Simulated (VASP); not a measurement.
# Adsorption of SiH3Cl on the (1 1 1) face of CuI, part 3 of 7

Does SiH3Cl stick to the (1 1 1) face of CuI, and does it stay whole? The molecule starts over a bridge site, upright. The start is a cell from a database of measured crystal structures.

VASP 6.6.1, plane waves and PAW; the level of theory is named at each step.

So far. Step 2 (Surface relaxation): The run ended after 17 ionic steps, 0.324 eV below its first step, once the forces on the free atoms met EDIFFG = -0.03. Step 3 (Vacuum level and density of states): The vacuum level lies 5.35 eV above the highest filled level at the upper face; the two faces differ by 1.52 eV, the step that the slab's dipole of 0.535 e·Å makes.

The database entry behind the starting cell differs from later determinations by our own check (about 0.15 % long (mineral sample)), so it need not match the best structure at ambient conditions.

## (4) The free molecule

This step: LDA; plane waves and PAW (Si, Cl, H) (VASP 6.6.1).

System of this step: SiH3Cl. The cell holds 5 atoms: 1 Si, 1 Cl and 3 H. Cell: a = 14.000 Å, b = 14.500 Å, c = 15.000 Å, α = 90.0°, β = 90.0°, γ = 90.0°. Vacuum lies along a, b and c.

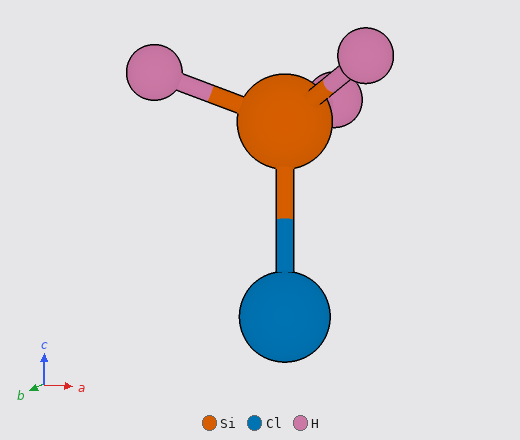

The cell of this step (silicon orange, chlorine blue, hydrogen pink).

The adsorption energy needs the molecule on its own, relaxed in a large box with the same cutoff and functional.

The input, INCAR:

```
SYSTEM = SiH3Cl
PREC = Normal
ENCUT = 300
EDIFF = 1E-05
NELM = 120
ISMEAR = 0
SIGMA = 0.01
LREAL = Auto
ALGO = Fast
GGA = CA
NBANDS = 13
LORBIT = 11
LWAVE = .FALSE.
LCHARG = .FALSE.
NCORE = 4
IBRION = 2
NSW = 40
ISIF = 2
EDIFFG = -0.03
POTIM = 0.4
MAXMIX = 40
ISYM = 0
```

The input, POSCAR:

```
SiH3Cl
1.0
   14.0000000000      0.0000000000      0.0000000000
    0.0000000000     14.5000000000      0.0000000000
    0.0000000000      0.0000000000     15.0000000000
Si Cl H
1 1 3
Direct
    0.5129110900      0.5122781600      0.5534533400
    0.5129110900      0.5122781600      0.4138666600
    0.5387404000      0.4199708800      0.5861333400
    0.4172051300      0.5368347000      0.5861333400
    0.5827948700      0.5800291200      0.5861333400
```

The input, KPOINTS:

```
Automatic mesh
0
Gamma
1 1 1
0 0 0
```

PAW data sets: Si, Cl and H (LDA family, release 64).

The run is started by

```sh
mpirun -np 4 vasp_gam
```

Output:

```text
[banner, memory and clock lines left out]
running    4 mpi-ranks, on    1 nodes
 distrk:  each k-point on    4 cores,    1 groups
 distr:  one band on    4 cores,    1 groups

 POSCAR found type information on POSCAR SiClH
 POSCAR found :  3 types and       5 ions
|                                                                             |
|               ----> ADVICE to this user running VASP <----                  |
|                                                                             |
|     You have a (more or less) 'small supercell' and for smaller cells       |
|     it is recommended to use the reciprocal-space projection scheme!        |
|     The real-space optimization is not efficient for small cells and it     |
|     is also less accurate ...                                               |
|     Therefore, set LREAL=.FALSE. in the INCAR file.                         |
|                                                                             |

 LDA part: xc-table for (Slater(with rela. corr.)+CA(PZ))
 , standard interpolation
 POSCAR, INCAR and KPOINTS ok, starting setup
 FFT: planning ... GRIDC
 FFT: planning ... GRID_SOFT
 FFT: planning ... GRID
 WAVECAR not read
 entering main loop
       N       E                     dE             d eps       ncg     rms          rms(c)
DAV:   1     0.487811865994E+02    0.48781E+02   -0.26654E+03    42   0.346E+02
DAV:   2    -0.134623044041E+02   -0.62243E+02   -0.62132E+02    47   0.893E+01
DAV:   3    -0.205439991114E+02   -0.70817E+01   -0.70581E+01    36   0.393E+01
DAV:   4    -0.207337504769E+02   -0.18975E+00   -0.18960E+00    44   0.703E+00
DAV:   5    -0.207342450309E+02   -0.49455E-03   -0.49451E-03    39   0.412E-01    0.917E+00
RMM:   6    -0.198243462993E+02    0.90990E+00   -0.50538E-01    26   0.348E+00    0.532E+00
RMM:   7    -0.194049989936E+02    0.41935E+00   -0.12452E+00    26   0.548E+00    0.816E-01
RMM:   8    -0.194084411210E+02   -0.34421E-02   -0.65836E-02    26   0.166E+00    0.269E-01
RMM:   9    -0.194068924307E+02    0.15487E-02   -0.17598E-02    26   0.734E-01    0.136E-01
RMM:  10    -0.194101437053E+02   -0.32513E-02   -0.64170E-03    26   0.434E-01    0.131E-01
RMM:  11    -0.194100444555E+02    0.99250E-04   -0.17807E-03    26   0.231E-01    0.565E-02
RMM:  12    -0.194124808967E+02   -0.24364E-02   -0.68638E-04    27   0.143E-01    0.291E-02
RMM:  13    -0.194154156656E+02   -0.29348E-02   -0.83506E-04    26   0.124E-01    0.298E-02
RMM:  14    -0.194157268172E+02   -0.31115E-03   -0.15305E-04    24   0.570E-02    0.196E-02
RMM:  15    -0.194179395008E+02   -0.22127E-02   -0.34479E-04    26   0.801E-02    0.911E-03
RMM:  16    -0.194182374993E+02   -0.29800E-03   -0.89307E-05    24   0.347E-02    0.636E-03
RMM:  17    -0.194185701883E+02   -0.33269E-03   -0.50786E-05    24   0.281E-02    0.786E-03
RMM:  18    -0.194187344318E+02   -0.16424E-03   -0.22465E-05    21   0.186E-02    0.290E-03
RMM:  19    -0.194187873460E+02   -0.52914E-04   -0.73451E-06    19   0.101E-02    0.138E-03
RMM:  20    -0.194188124242E+02   -0.25078E-04   -0.25515E-06    17   0.661E-03    0.186E-03
RMM:  21    -0.194188201032E+02   -0.76790E-05   -0.49027E-07    14   0.430E-03
   1 F= -.19418820E+02 E0= -.19418820E+02  d E =-.194188E+02
 curvature:   0.00 expect dE= 0.000E+00 dE for cont linesearch  0.000E+00
 trial: gam= 0.00000 g(F)=  0.747E-01 g(S)=  0.000E+00 ort = 0.000E+00 (trialstep = 0.100E+01)
 search vector abs. value=  0.747E-01
 bond charge predicted
       N       E                     dE             d eps       ncg     rms          rms(c)
DAV:   1    -0.194346995738E+02   -0.15887E-01   -0.31155E+00    31   0.980E+00    0.235E+00
RMM:   2    -0.194479546215E+02   -0.13255E-01   -0.24479E-01    26   0.311E+00    0.114E+00
RMM:   3    -0.194395644014E+02    0.83902E-02   -0.43885E-02    26   0.132E+00    0.419E-01
RMM:   4    -0.194418348536E+02   -0.22705E-02   -0.20923E-02    26   0.816E-01    0.292E-01
RMM:   5    -0.194422106651E+02   -0.37581E-03   -0.19268E-03    26   0.309E-01    0.185E-01
RMM:   6    -0.194422525939E+02   -0.41929E-04   -0.13540E-03    27   0.201E-01    0.124E-01
RMM:   7    -0.194426089808E+02   -0.35639E-03   -0.36195E-04    26   0.104E-01    0.373E-02
RMM:   8    -0.194427448868E+02   -0.13591E-03   -0.11938E-04    26   0.575E-02    0.425E-02
RMM:   9    -0.194429726805E+02   -0.22779E-03   -0.51731E-05    24   0.378E-02    0.176E-02
RMM:  10    -0.194430817260E+02   -0.10905E-03   -0.29608E-05    22   0.251E-02    0.202E-02
RMM:  11    -0.194431394141E+02   -0.57688E-04   -0.24585E-05    22   0.248E-02    0.685E-03
RMM:  12    -0.194431626471E+02   -0.23233E-04   -0.65493E-06    19   0.133E-02    0.781E-03
RMM:  13    -0.194431779358E+02   -0.15289E-04   -0.35474E-06    19   0.944E-03    0.135E-03
RMM:  14    -0.194431825247E+02   -0.45889E-05   -0.72173E-07    15   0.502E-03
   2 F= -.19443183E+02 E0= -.19443183E+02  d E =-.243624E-01
[...]
3 F= -.19446998E+02 E0= -.19446998E+02  d E =-.281775E-01
[...]
4 F= -.19450539E+02 E0= -.19450539E+02  d E =-.354115E-02
 ZBRENT: can't locate minimum, use default step
 trial-energy change:   -0.003541  1 .order   -0.003561   -0.004006   -0.003115
 step:   3.7897(harm=  4.2603)  dis= 0.02306  next Energy=   -19.456005 (dE=-0.901E-02)
 bond charge predicted
       N       E                     dE             d eps       ncg     rms          rms(c)
DAV:   1    -0.194549989909E+02   -0.44663E-02   -0.67679E-01    31   0.538E+00    0.459E-01
RMM:   2    -0.194553972578E+02   -0.39827E-03   -0.19229E-02    26   0.961E-01    0.196E-01
RMM:   3    -0.194558300309E+02   -0.43277E-03   -0.49269E-03    26   0.418E-01    0.114E-01
RMM:   4    -0.194558233384E+02    0.66925E-05   -0.88880E-04    27   0.202E-01    0.755E-02
RMM:   5    -0.194558430615E+02   -0.19723E-04   -0.17442E-04    26   0.902E-02    0.658E-02
RMM:   6    -0.194558487176E+02   -0.56561E-05   -0.32832E-05    22   0.398E-02
   5 F= -.19455849E+02 E0= -.19455849E+02  d E =-.885110E-02
 curvature:  -2.21 expect dE=-0.928E-04 dE for cont linesearch -0.492E-04
 trial: gam=-0.06078 g(F)=  0.421E-04 g(S)=  0.000E+00 ort = 0.316E-03 (trialstep = 0.152E+01)
 search vector abs. value=  0.202E-04
 reached required accuracy - stopping structural energy minimisation
```

It took 11 s on 4 MPI ranks of AMD EPYC 7R43, shared host; peak memory 0.73 GiB; 43 s of CPU time.

From OUTCAR (step 4):

```text
 Found      1 irreducible k-points:

   k-points           NKPTS =      1   k-points in BZ     NKDIM =      1   number of bands    NBANDS=     13

   dimension x,y,z NGX =    60 NGY =   64 NGZ =   64
   dimension x,y,z NGXF=   120 NGYF=  128 NGZF=  128

   ENCUT  =  300.0 eV  22.05 Ry    4.70 a.u.  19.77 20.48 21.18*2*pi/ulx,y,z

   NELECT =      14.0000    total number of electrons

 E-fermi :  -7.5140

 k-point     1 :       0.0000    0.0000    0.0000
  band No.  band energies     occupation
    ...
      3      -9.6969      2.00000
      4      -9.2881      2.00000
      5      -9.2876      2.00000
      6      -7.6050      2.00000
      7      -7.6046      2.00000
      8      -1.2486      0.00000
      9      -0.5263      0.00000
     10      -0.0554      0.00000
     11      -0.0423      0.00000
     12       0.2037      0.00000
    ...

  Total       -0.5688691     -0.5722079     -0.6923091     -0.0036256      0.0019449     -0.0032498
  in kB       -0.2993199     -0.3010767     -0.3642699     -0.0019076      0.0010234     -0.0017100
  external PRESSURE =      -0.3215555 kB  Pullay stress =       0.0000000 kB

  energy-cutoff  :      300.00
  volume of cell :     3045.00
      direct lattice vectors                 reciprocal lattice vectors
    14.000000000  0.000000000  0.000000000     0.071428571  0.000000000  0.000000000
     0.000000000 14.500000000  0.000000000     0.000000000  0.068965517  0.000000000
     0.000000000  0.000000000 15.000000000     0.000000000  0.000000000  0.066666667

 POSITION                                       TOTAL-FORCE (eV/Angst)
 -----------------------------------------------------------------------------------
      7.18079      7.42789      8.29968         0.000881     -0.001541      0.010290
      7.18099      7.42884      6.25383        -0.001938      0.001544      0.023865
      7.54927      6.06310      8.77741        -0.000538      0.002073     -0.012790
      5.81458      7.79083      8.77743         0.002313     -0.000934     -0.011186
      8.17824      8.42951      8.77745        -0.000717     -0.001141     -0.010179
 -----------------------------------------------------------------------------------
    total drift:                               -0.000390      0.000806     -0.012606

  FREE ENERGIE OF THE ION-ELECTRON SYSTEM (eV)
  ---------------------------------------------------
  free  energy   TOTEN  =       -19.4558487176 eV

  energy  without entropy=      -19.4558487176  energy(sigma->0) =      -19.45584872

 total charge
# of ion       s       p       d       tot
------------------------------------------
    1        0.733   0.998   0.000   1.731
    2        1.595   3.543   0.000   5.139
    3        0.560   0.013   0.000   0.573
    4        0.560   0.013   0.000   0.573
    5        0.560   0.013   0.000   0.573
--------------------------------------------------
tot          4.009   4.579   0.000   8.587

[... 1 part as in an earlier step ...]

[... 3 further parts left out ...]
```

CONTCAR:

```
SiH3Cl
   1.00000000000000
    14.0000000000000000    0.0000000000000000    0.0000000000000000
     0.0000000000000000   14.5000000000000000    0.0000000000000000
     0.0000000000000000    0.0000000000000000   15.0000000000000000
  Si              Cl              H
     1     1     3
Direct
     0.5129137847043427    0.5122681906406725    0.5533120516059031
     0.5129277455321023    0.5123334744521317    0.4169221203995675
     0.5392338087593839    0.4181449227919487    0.5851608894658924
     0.4153272964017324    0.5372987181094920    0.5851617214281866
     0.5841599446024465    0.5813457140057569    0.5851632371004548
```

Relaxation path:

```
step  energy less that of the first step (eV)  largest force (eV/Å)
   1                                   0.0000                0.8850
   2                                  -0.0244                0.6376
   3                                  -0.0282                0.2082
   4                                  -0.0317                0.1606
   5                                  -0.0370                0.0240
```

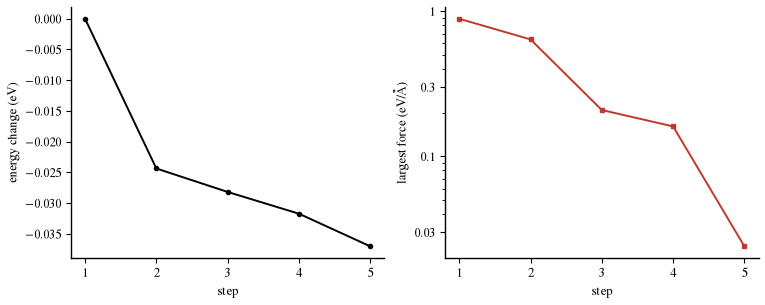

Energy and largest force along the relaxation.

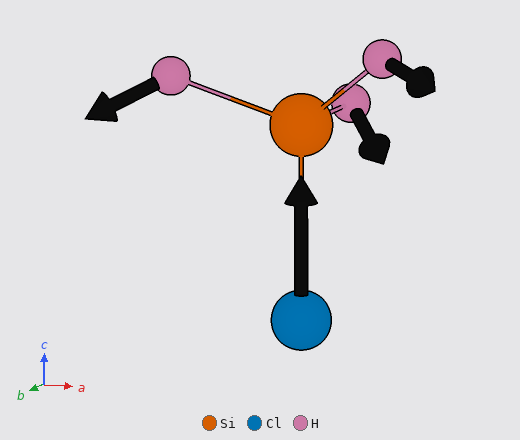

Displacements in the relaxation, exaggerated; the longest in the cell stands for 0.05 Å.

The atoms that moved most (Å):

```
atom      dx      dy      dz  length
 Cl2   0.000   0.001   0.046   0.046
  H3   0.007  -0.026  -0.015   0.031
  H4  -0.026   0.007  -0.015   0.031
  H5   0.019   0.019  -0.015   0.031
```

Final coordinates:

```xyz
5
Lattice="14.0000 0.0000 0.0000 0.0000 14.5000 0.0000 0.0000 0.0000 15.0000" Properties=species:S:1:pos:R:3
Si    7.1808    7.4279    8.2997
Cl    7.1810    7.4288    6.2538
H     7.5493    6.0631    8.7774
H     5.8146    7.7908    8.7774
H     8.1782    8.4295    8.7774
```

Numbers from this step:

- electronic cycles: 54
- electrons: 14
- free energy (TOTEN): -19.46 eV
- gap between the highest filled and lowest empty level: 6.356 eV

The run ended after 5 ionic steps, 0.037 eV below its first step, once the forces on the free atoms met EDIFFG = -0.03.

Energy at zero smearing: -19.45585 eV.

[end of part 3 of 7]

[Lines on the potential files, build, host, timing and source positions are cut from VASP's logs without a mark.]

[Logs are printed without paths, hosts, clocks, repeated set-up lines and the standing remarks that a program may print on its own settings, such as how far it seeks lower states.]

[Hosts, paths, dates, database ids (printed as entryN), source tags and the programs' standing remarks are cut or masked in the printed files.]

[Runs that stopped without an error message from VASP are left out.]

[In band tables of VASP the shares of atoms and orbitals are scaled to a sum of 1 inside the atoms' spheres.]
